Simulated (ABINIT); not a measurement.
KIO3 (R3), treated twice.

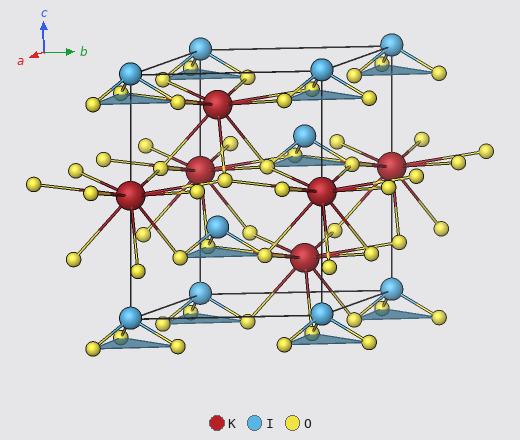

The structure (potassium red, iodine blue, oxygen yellow). Some periodic images of atoms are drawn too.

```
K I O
1.0
     3.15510    1.82160    2.67900
    -3.15510    1.82160    2.67900
     0.00000   -3.64319    2.67900
K I O
1 1 3
Direct
  0.50579 0.50579 0.50579
  0.00474 0.00474 0.00474
  0.59998 0.03538 0.05734
  0.03538 0.05734 0.59998
  0.05734 0.59998 0.03538
```

The cell and positions are those that the Materials Project relaxed with its own functionals (PBE, PBE+U or r2SCAN), kept fixed. Spin-orbit coupling is left out unless a run names it.

The first (ABINIT, G0W0 on PBEsol, norm-conserving files, 2×2×2 mesh, 78 bands, screening to 106.1 eV, Godby-Needs plasmon pole) moved the gap on the mesh from 2.46 eV to 4.20 eV.

Q: What gap does the second give (ABINIT, evGW on PBEsol, norm-conserving files, 2×2×2 mesh, 78 bands, screening to 106.1 eV, Godby-Needs plasmon pole, carried to self-consistency)?

4.82 eV, that is +0.62 eV from the first. Updating W too weakens the screening and widens the gap further.

The 2×2×2 mesh is coarse for this cell, which bears on the long-range parts of exchange and screening.

In the updated screening the q = 0 part is built from Kohn-Sham bands under a rigid shift, the other q from the quasiparticle levels.

Wall times in the study that this comes from, which may hold more runs than are used here (ABINIT, PBEsol, KIO3, 5 atoms, cutoff 36 Ha), all on 4 MPI ranks of Arm Neoverse V1, shared host:

| run | k-mesh | bands | screening cutoff | frequencies | runs | wall time |
| --- | --- | --- | --- | --- | --- | --- |
| SCF | 4×4×4 | – | – | – | 1 | 30 s |
| states at fixed density | 2×2×2 | 84 | – | – | 1 | 20 s |
| screening | 2×2×2 | 78 | 3.9 Ha | plasmon pole | 1 | 11 s |
| G0W0 self-energy | 2×2×2 | 78 | 3.9 Ha | plasmon pole | 1 | 6.1 s |
| screening, one cycle | 2×2×2 | 78 | 3.9 Ha | plasmon pole | 6 | 5.7 to 8.1 s each |
| evGW self-energy, one cycle | 2×2×2 | 78 | 3.9 Ha | plasmon pole | 3 | 26 s each |

Each time is that of one step. Some steps read the files of earlier runs, which need not all be listed here.

[Paths, hosts, dates, memory and timing lines, banners, echoed tables and standing remarks are left out of the program output.]

[Logs are printed without paths, hosts, clocks, repeated set-up lines and the standing remarks that a program may print on its own settings, such as how far it seeks lower states.]

[Runs of the session that timed out or met a known fault of the program may be left out.]

[Hosts, paths, dates, database ids (printed as entryN), source tags and the programs' standing remarks are cut or masked in the printed files.]

[G0W0 gaps are taken among the corrected bands and points alone; a level outside them can change the order at an edge.]

[Where the unnamed code stands beside ABINIT at settings called matched, ABINIT's density can come from a denser mesh and the files from another edition; pairs whose starting gaps differed by over 0.03 eV were left out, so agreement reads better than it is.]
